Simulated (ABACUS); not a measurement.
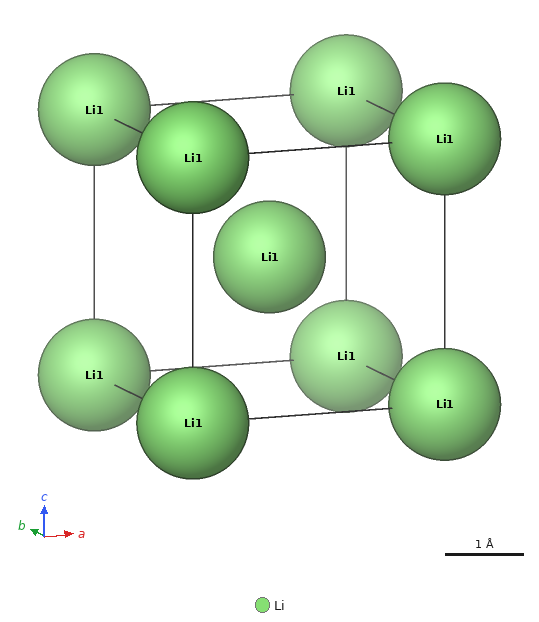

Fig. 1: The input geometry (spheres-only view of the cell 2 times as large as that of the calculation, set on its symmetry axes, seen slightly off an axis; atoms are numbered from 1 in the order of the input).

**Band-structure run of Li**

- system: Li (Im-3m, 1 atom in the cell)
- method: Kohn-Sham DFT of a periodic cell, SOGGA, SSSP 1.3 efficiency PBE, no spin polarisation (ABACUS 3.10.1)

The structure derives from an entry of the Crystallography Open Database. It belongs to a series of runs on one base structure; here: bands on the converged density.

Input file
```
INPUT_PARAMETERS
suffix              Li
calculation         nscf
basis_type          pw
pseudo_dir          ./
symmetry            -1
dft_functional      GGA_X_SOGGA+GGA_C_PBE
ecutwfc             55.0
pseudo_rcut         10
nspin               1
nbands              12
ks_solver           dav
smearing_method     fd
smearing_sigma      0.00367493
scf_thr             1e-08
scf_nmax            100
mixing_type         broyden
mixing_beta         0.7
ecutrho             440.0
init_chg            file
pw_diag_thr         1e-07
out_band            1
kpar                4
```

File STRU
```
ATOMIC_SPECIES
Li 6.9400 li_pbe_v1.4.uspp.F.UPF

LATTICE_CONSTANT
5.7431478281

LATTICE_VECTORS
-0.5773502692 0.5773502692 0.5773502692
0.5773502692 -0.5773502692 0.5773502692
0.5773502692 0.5773502692 -0.5773502692

ATOMIC_POSITIONS
Cartesian

Li
0.0
1
0.0000000000 0.0000000000 0.0000000000 1 1 1
```

File KPT
```
K_POINTS
8
Line
0.00000000 0.00000000 0.00000000 10 // G
0.50000000 -0.50000000 0.50000000 10 // H
0.00000000 0.00000000 0.50000000 10 // N
0.00000000 0.00000000 0.00000000 10 // G
0.25000000 0.25000000 0.25000000 10 // P
0.50000000 -0.50000000 0.50000000 1 // H
0.25000000 0.25000000 0.25000000 10 // P
0.00000000 0.00000000 0.50000000 1 // N
```

Run on 4 threads of Intel Xeon @ 2.90GHz (Ice Lake), 16 GiB of memory available, shared host.

Launch command:
```bash
OMP_NUM_THREADS=1 mpirun -np 4 abacus > log
```

The program's output
```
ABACUS v3.10.1

               Atomic-orbital Based Ab-initio Computation at UStc

 ------------------------------------------------------------------------------------

 READING GENERAL INFORMATION
                           global_out_dir = OUT.Li/
                           global_in_card = INPUT
                               pseudo_dir = ./
                              orbital_dir =
                                    DSIZE = 4
                                    GSIZE = 1

 READING UNITCELL INFORMATION
                                    ntype = 1
                  lattice constant (Bohr) = 5.74315
              lattice constant (Angstrom) = 3.03914

 READING ATOM TYPE 1
                               atom label = Li
                      L=0, number of zeta = 1
                      L=1, number of zeta = 1
                      L=2, number of zeta = 1
             number of atom for this type = 1

                        TOTAL ATOM NUMBER = 1
CARTESIAN COORDINATES ( UNIT =       5.743147828100 Bohr ).
    atom                   x                   y                   z     mag                  vx                  vy                  vz
tauc_Li1            0.0000000000        0.0000000000        0.0000000000  0.0000        0.0000000000        0.0000000000        0.0000000000

                          Volume (Bohr^3) = 145.824
                             Volume (A^3) = 21.6088

 Lattice vectors: (Cartesian coordinate: in unit of a_0)
             -0.57735            +0.57735            +0.57735
             +0.57735            -0.57735            +0.57735
             +0.57735            +0.57735            -0.57735
 Reciprocal vectors: (Cartesian coordinate: in unit of 2 pi/a_0)
                   +0           +0.866025           +0.866025
            +0.866025                  +0           +0.866025
            +0.866025           +0.866025                  +0
 The esolver type has been set to : ksdft_pw

                PAO radial cut off (Bohr) = 10

 Read in pseudopotential file is li_pbe_v1.4.uspp.F.UPF
                     pseudopotential type = US
          exchange-correlation functional = PBE
                 nonlocal core correction = 0
                        valence electrons = 3
                                     lmax = 1
                           number of zeta = 3
                     number of projectors = 5
                           L of projector = 0
                           L of projector = 0
                           L of projector = 0
                           L of projector = 1
                           L of projector = 1
 XC functional updated to : GGA_X_SOGGA+GGA_C_PBE
          exchange-correlation functional = GGA_X_SOGGA+GGA_C_PBE
     initial pseudo atomic orbital number = 5

 SETUP THE ELECTRONS NUMBER
            electron number of element Li = 3
      total electron number of element Li = 3
            AUTOSET number of electrons:  = 3
                           occupied bands = 2
                                   NBANDS = 12
                                   NLOCAL = 9

%%%%%%%%%%%%%%%%%%%%%%%%%%%%%%%%%%%%%%%%%%%%%%%%%%%%%%%%%%%%%%%%%%%%%%%%%%%%%%%%%%%%%%%%%%%%%%%%%%%%%%%%%%
 Warning: the number of valence electrons in pseudopotential > 1 for Li: [He] 2s1
 Pseudopotentials with additional electrons can yield (more) accurate outcomes, but may be less efficient.
 If you're confident that your chosen pseudopotential is appropriate, you can safely ignore this warning.
%%%%%%%%%%%%%%%%%%%%%%%%%%%%%%%%%%%%%%%%%%%%%%%%%%%%%%%%%%%%%%%%%%%%%%%%%%%%%%%%%%%%%%%%%%%%%%%%%%%%%%%%%%

 SETUP THE PLANE WAVE BASIS
 energy cutoff for charge/potential (unit:Ry) = 220
            fft grid for charge/potential = [ 27, 27, 27 ]
                        fft grid division = [ 1, 1, 1 ]
        big fft grid for charge/potential = [ 40, 40, 40 ]
                                     nbxx = 64000
                                     nrxx = 19683

 SETUP PLANE WAVES FOR CHARGE/POTENTIAL
                    number of plane waves = 8007
                         number of sticks = 541

 PARALLEL PW FOR CHARGE/POTENTIAL
     PROC   COLUMNS(POT)             PW
        1            541           8007
 --------------- sum -------------------
        1            541           8007
                            number of |g| = 114
                                  max |g| = 183
                                  min |g| = 0

 energy cutoff for dense charge/potential (unit:Ry) = 440
      fft grid for dense charge/potential = [ 40, 40, 40 ]
                                     nrxx = 64000

 SETUP PLANE WAVES FOR dense CHARGE/POTENTIAL
                    number of plane waves = 22831
                         number of sticks = 1097

 PARALLEL PW FOR dense CHARGE/POTENTIAL
     PROC   COLUMNS(POT)             PW
        1           1097          22831
 --------------- sum -------------------
        1           1097          22831
                            number of |g| = 227
                                  max |g| = 367.5
                                  min |g| = 0

----------- Double Check Mixing Parameters Begin ------------
mixing_type: broyden
mixing_beta: 0.7
mixing_gg0: 1
mixing_gg0_min: 0.1
mixing_ndim: 8
----------- Double Check Mixing Parameters End ------------

 SETUP K-POINTS
                                    nspin = 1
                                   nkstot = 62
K-POINTS DIRECT COORDINATES
 KPOINTS    DIRECT_X    DIRECT_Y    DIRECT_Z  WEIGHT
       1  0.00000000  0.00000000  0.00000000  1.0000
       2  0.05000000 -0.05000000  0.05000000  1.0000
       3  0.10000000 -0.10000000  0.10000000  1.0000
       4  0.15000000 -0.15000000  0.15000000  1.0000
       5  0.20000000 -0.20000000  0.20000000  1.0000
       6  0.25000000 -0.25000000  0.25000000  1.0000
       7  0.30000000 -0.30000000  0.30000000  1.0000
       8  0.35000000 -0.35000000  0.35000000  1.0000
       9  0.40000000 -0.40000000  0.40000000  1.0000
      10  0.45000000 -0.45000000  0.45000000  1.0000
      11  0.50000000 -0.50000000  0.50000000  1.0000
      12  0.45000000 -0.45000000  0.50000000  1.0000
      13  0.40000000 -0.40000000  0.50000000  1.0000
      14  0.35000000 -0.35000000  0.50000000  1.0000
      15  0.30000000 -0.30000000  0.50000000  1.0000
      16  0.25000000 -0.25000000  0.50000000  1.0000
      17  0.20000000 -0.20000000  0.50000000  1.0000
      18  0.15000000 -0.15000000  0.50000000  1.0000
      19  0.10000000 -0.10000000  0.50000000  1.0000
      20  0.05000000 -0.05000000  0.50000000  1.0000
      21  0.00000000  0.00000000  0.50000000  1.0000
      22  0.00000000  0.00000000  0.45000000  1.0000
      23  0.00000000  0.00000000  0.40000000  1.0000
      24  0.00000000  0.00000000  0.35000000  1.0000
      25  0.00000000  0.00000000  0.30000000  1.0000
      26  0.00000000  0.00000000  0.25000000  1.0000
      27  0.00000000  0.00000000  0.20000000  1.0000
      28  0.00000000  0.00000000  0.15000000  1.0000
      29  0.00000000  0.00000000  0.10000000  1.0000
      30  0.00000000  0.00000000  0.05000000  1.0000
[... 32 further k points ...]

           k-point number in this process = 16
       minimum distributed K point number = 15

[... K-POINTS CARTESIAN COORDINATES: 16 rows ...]

[... K-POINTS DIRECT COORDINATES: 16 rows ...]

 SETUP PLANE WAVES FOR WAVE FUNCTIONS
     energy cutoff for wavefunc (unit:Ry) = 55
              fft grid for wave functions = [ 27, 27, 27 ]
                    number of plane waves = 1433
                         number of sticks = 173

 PARALLEL PW FOR WAVE FUNCTIONS
     PROC   COLUMNS(POT)             PW
        1            173           1433
 --------------- sum -------------------
        1            173           1433

 SETUP NONLOCAL PSEUDOPOTENTIALS IN PLANE WAVE BASIS
 Li non-local projectors:
 projector 1 L=0
 projector 2 L=0
 projector 3 L=0
 projector 4 L=1
 projector 5 L=1
      TOTAL NUMBER OF NONLOCAL PROJECTORS = 9

 Init Non-Local PseudoPotential table :
 Init Non-Local-Pseudopotential done.

                                     npwx = 1048

 Make real space PAO into reciprocal space.
       max mesh points in Pseudopotential = 625
     dq(describe PAO in reciprocal space) = 0.01
                                    max q = 894

 number of pseudo atomic orbitals for Li is 3
WARNING: norm of atomic wavefunction # 2 of atomic type Li is 0.999325, renormalized
WARNING: norm of atomic wavefunction # 3 of atomic type Li is 0.995522, renormalized

 -------------------------------------------
 NONSELF-CONSISTENT
 -------------------------------------------
                                 init_chg = file
 try to read charge from file
 Read in the charge density: OUT.Li//Li-CHARGE-DENSITY.restart

 PW ALGORITHM --------------- ION=   1  ELEC=   1--------------------------------
 k(1/62) Iter steps (avg)=15 threshold=1e-07
 k(2/62) Iter steps (avg)=13 threshold=1e-07
 k(3/62) Iter steps (avg)=13 threshold=1e-07
 k(4/62) Iter steps (avg)=16 threshold=1e-07
 k(5/62) Iter steps (avg)=14 threshold=1e-07
 k(6/62) Iter steps (avg)=19 threshold=1e-07
 k(7/62) Iter steps (avg)=14 threshold=1e-07
 k(8/62) Iter steps (avg)=20 threshold=1e-07
 k(9/62) Iter steps (avg)=15 threshold=1e-07
 k(10/62) Iter steps (avg)=14 threshold=1e-07
 k(11/62) Iter steps (avg)=16 threshold=1e-07
 k(12/62) Iter steps (avg)=17 threshold=1e-07
 k(13/62) Iter steps (avg)=13 threshold=1e-07
 k(14/62) Iter steps (avg)=14 threshold=1e-07
 k(15/62) Iter steps (avg)=16 threshold=1e-07
 k(16/62) Iter steps (avg)=16 threshold=1e-07
[... levels at 16 k points of this process ...]

 Density error is 0.00000000000
                          Error Threshold = 1.00000000000e-07
----------------------------------------------------------
     Energy           Rydberg                 eV
----------------------------------------------------------
 E_KohnSham     -14.3716213159       -195.5359393948
 E_KS(sigma->0) -14.3715525910       -195.5350043448
 E_Harris       -14.3716213159       -195.5359393948
 E_band         -6.7027184553        -91.1951630823
 E_one_elec     -9.8840967017        -134.4800347259
 E_Hartree      3.6956675587         50.2821367127
 E_xc           -3.2441225545        -44.1385517519
 E_Ewald        -4.9389321687        -67.1976195295
 E_entropy(-TS) -0.0001374498        -0.0018701002
 E_descf        0.0000000000         0.0000000000
 E_exx          0.0000000000         0.0000000000
 E_Fermi        0.1028586091         1.3994631727
----------------------------------------------------------

 charge density convergence is achieved
 final etot is -195.53593939 eV
 EFERMI = 1.3994631727 eV

 STATE ENERGY(eV) AND OCCUPATIONS    NSPIN == 1
 1/16 kpoint (Cartesian) = 0.0000 0.0000 0.0000 (959 pws)
       1       -45.1819      0.0322581
       2       -2.73735      0.0322581
       3        14.8515        0.00000
       4        14.8515        0.00000
       5        14.8515        0.00000
       6        19.3218        0.00000
       7        19.3218        0.00000
       8        19.3218        0.00000
       9        20.2736        0.00000
      10        20.2736        0.00000
      11        20.6009        0.00000
      12        20.6009        0.00000

 2/16 kpoint (Cartesian) = 0.0000 0.086603 0.0000 (983 pws)
       1       -45.1812      0.0322581
       2       -2.64464      0.0322581
       3        14.3381        0.00000
       4        14.3381        0.00000
       5        14.6204        0.00000
       6        18.1139        0.00000
       7        18.7268        0.00000
       8        18.7268        0.00000
       9        19.4437        0.00000
      10        20.7417        0.00000
      11        22.0694        0.00000
      12        22.0694        0.00000

 3/16 kpoint (Cartesian) = 0.0000 0.17321 0.0000 (1000 pws)
       1       -45.1789      0.0322581
       2       -2.36564      0.0322581
       3        13.0844        0.00000
       4        13.0844        0.00000
       5        14.1148        0.00000
       6        16.0424        0.00000
       7        18.5959        0.00000
       8        18.5959        0.00000
       9        19.8093        0.00000
      10        21.9356        0.00000
      11        24.5336        0.00000
      12        24.5336        0.00000

 4/16 kpoint (Cartesian) = 0.0000 0.25981 0.0000 (996 pws)
       1       -45.1756      0.0322581
       2       -1.89788      0.0322581
       3        11.6164        0.00000
       4        11.6164        0.00000
       5        13.5938        0.00000
       6        14.2130        0.00000
       7        18.9990        0.00000
       8        18.9990        0.00000
       9        20.4186        0.00000
      10        23.4905        0.00000
      11        27.1205        0.00000
      12        27.3945        0.00000

 5/16 kpoint (Cartesian) = 0.0000 0.34641 0.0000 (1008 pws)
       1       -45.1716      0.0322581
       2       -1.23760      0.0322581
       3        10.2140    8.83950e-79
       4        10.2140    8.83950e-79
       5        12.6270        0.00000
       6        13.1770        0.00000
       7        19.7505        0.00000
       8        19.7505        0.00000
       9        21.2716        0.00000
      10        23.7410        0.00000
      11        25.7393        0.00000
      12        30.5510        0.00000

 6/16 kpoint (Cartesian) = 0.0000 0.43301 0.0000 (1020 pws)
       1       -45.1673      0.0322581
       2      -0.380383      0.0322581
       3        8.97733    4.87613e-68
       4        8.97733    4.87613e-68
       5        11.2848    4.41991e-88
       6        12.8882        0.00000
       7        20.7815        0.00000
       8        20.7815        0.00000
       9        20.8911        0.00000
      10        22.3680        0.00000
      11        27.1830        0.00000
      12        33.9536        0.00000

[... levels at 10 further k points ...]

 --------------------------------------------
 !FINAL_ETOT_IS -195.5359393948490 eV
 --------------------------------------------

 Output bands in file: OUT.Li/BANDS_1.dat
```

Standard output
```
ABACUS v3.10.1

               Atomic-orbital Based Ab-initio Computation at UStc                    Local thread limit: 64

 dft_functional readin is: GGA_X_SOGGA+GGA_C_PBE
 dft_functional in pseudopot file is: PBE
 Please make sure this is what you need

%%%%%%%%%%%%%%%%%%%%%%%%%%%%%%%%%%%%%%%%%%%%%%%%%%%%%%%%%%%%%%%%%%%%%%%%%%%%%%%%%%%%%%%%%%%%%%%%%%%%%%%%%
 Warning: the number of valence electrons in pseudopotential > 1 for Li: [He] 2s1
 Pseudopotentials with additional electrons can yield (more) accurate outcomes, but may be less efficient.
 If you're confident that your chosen pseudopotential is appropriate, you can safely ignore this warning.
%%%%%%%%%%%%%%%%%%%%%%%%%%%%%%%%%%%%%%%%%%%%%%%%%%%%%%%%%%%%%%%%%%%%%%%%%%%%%%%%%%%%%%%%%%%%%%%%%%%%%%%%%

 UNIFORM GRID DIM        : 27 * 27 * 27
 UNIFORM GRID DIM(BIG)   : 40 * 40 * 40
 UNIFORM GRID DIM(DENSE) : 40 * 40 * 40
func,idGGA_X_SOGGA 150
func,idGGA_C_PBE 130
 ---------------------------------------------------------
 ---------------------------------------------------------
 SPIN    KPOINTS         PROCESSORS  THREADS
 1       62              4           4
 ---------------------------------------------------------
 Use plane wave basis
 ---------------------------------------------------------
 ELEMENT NATOM       XC
 Li      1
 ---------------------------------------------------------
 Initial plane wave basis and FFT box
 ---------------------------------------------------------
 -------------------------------------------
 NONSELF-CONSISTENT :
 -------------------------------------------
 START CHARGE      : file
 ITER       ETOT/eV          EDIFF/eV         DRHO     TIME/s
 DA1     -1.95535939e+02   0.00000000e+00   0.0000e+00   0.97
```

Results in brief

| quantity | value |
| --- | --- |
| outcome | converged |
| space group (tolerance 0.01 Å) | Im-3m (229) |
| electrons treated | 3 |
| Fermi energy of the self-consistent step | 0.732 eV |
| wall time | 1.5 s (CPU time 5.7 s) |
| peak memory | 0.36 GiB |
